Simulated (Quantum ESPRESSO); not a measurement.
The system is LiCl, space group Fm-3m.

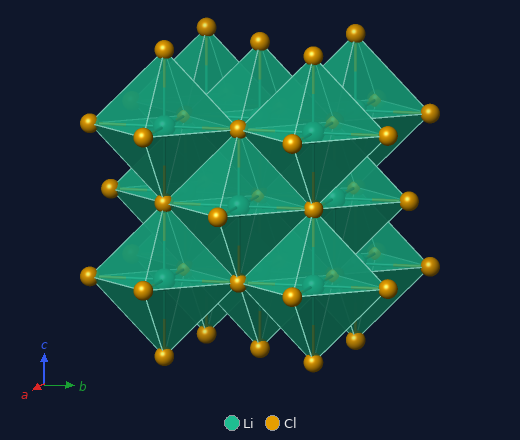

The structure (lithium teal, chlorine orange). Some periodic images of atoms are drawn too.

```
CELL_PARAMETERS angstrom
0.00000 2.45680 2.45680
2.45680 0.00000 2.45680
2.45680 2.45680 0.00000
ATOMIC_POSITIONS crystal
Li 0.00000 0.00000 0.00000
Cl 0.50000 0.50000 0.50000
```

Method: DFT LDA, scalar-relativistic, plane waves, GBRV ultrasoft pseudopotentials (Quantum ESPRESSO 7.5). Settings: cutoff 45 Ry, 8×8×8 k-mesh, fixed occupations, response threshold 1.00e-18, field response on, q point (0, 0, 0).

No LO-TO term.

The database entry behind the starting cell differs from later determinations by our own check (0.1 to 0.3 % short, probably kX units), so it need not match the best structure at ambient conditions.

Question: What does the calculation give for the vibrational modes at Γ?

2 atoms give 6 modes, of which three are translations at zero and 3 are optical. In the optical mode the centre of mass rests, so Li takes the share M(Cl)/(M(Li) + M(Cl)) = 84 % of the kinetic energy. The highest mode in this list at Γ lies at 251.2 cm⁻¹.

No LO-TO term. Modes at Γ, with each element's share of the kinetic energy:

```tsv
mode	frequency (cm⁻¹)	symmetry	Li %	Cl %
1	5.2	T_1u G_15 G_4- I	16	84
2	5.2	T_1u G_15 G_4- I	16	84
3	5.2	T_1u G_15 G_4- I	16	84
4	251.2	T_1u G_15 G_4- I	84	16
5	251.2	T_1u G_15 G_4- I	84	16
6	251.2	T_1u G_15 G_4- I	84	16
```

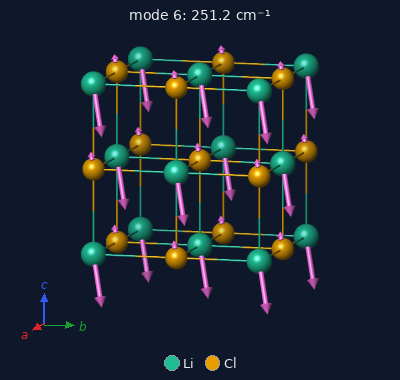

Displacement patterns of mode 6 at Γ; arrows are exaggerated.

Wall times in the study that this comes from, which may hold more runs than are used here (LDA, LiCl, cutoff 45 Ry), on shared hosts:

| program | run | atoms | k-mesh | supercell | hardware | runs | wall time |
| --- | --- | --- | --- | --- | --- | --- | --- |
| Quantum ESPRESSO's pw.x | SCF | 2 | 6×6×6 | – | 8 MPI ranks of Intel Xeon at 2.70GHz | 1 | 2.7 s |
| Quantum ESPRESSO's pw.x | cell relaxation | 2 | 8×8×8 | – | 8 MPI ranks of Intel Xeon at 2.70GHz | 1 | 8.6 s |
| Quantum ESPRESSO's pw.x | SCF | 2 | 8×8×8 | – | 8 MPI ranks of Intel Xeon at 2.70GHz | 6 | 2.9 to 4.1 s each |
| Quantum ESPRESSO's ph.x | phonons by linear response | 2 | 8×8×8 | – | 8 MPI ranks of Intel Xeon at 2.70GHz | 6 | 23 to 39 s each |
| Quantum ESPRESSO's pw.x | SCF | 54 in the unit cell | 2×2×2 | 3×3×3 | 4 MPI ranks of Intel Xeon at 2.70GHz | 7 | 13 to 15 min each |

Each time is that of one step. Some steps read the files of earlier runs, which need not all be listed here.

[Logs are printed without paths, hosts, clocks, repeated set-up lines and the standing remarks that a program may print on its own settings, such as how far it seeks lower states.]

[Hosts, paths, dates, database ids (printed as entryN), source tags and the programs' standing remarks are cut or masked in the printed files.]

[A step with changed settings may run another functional than the one named; its input shows which.]
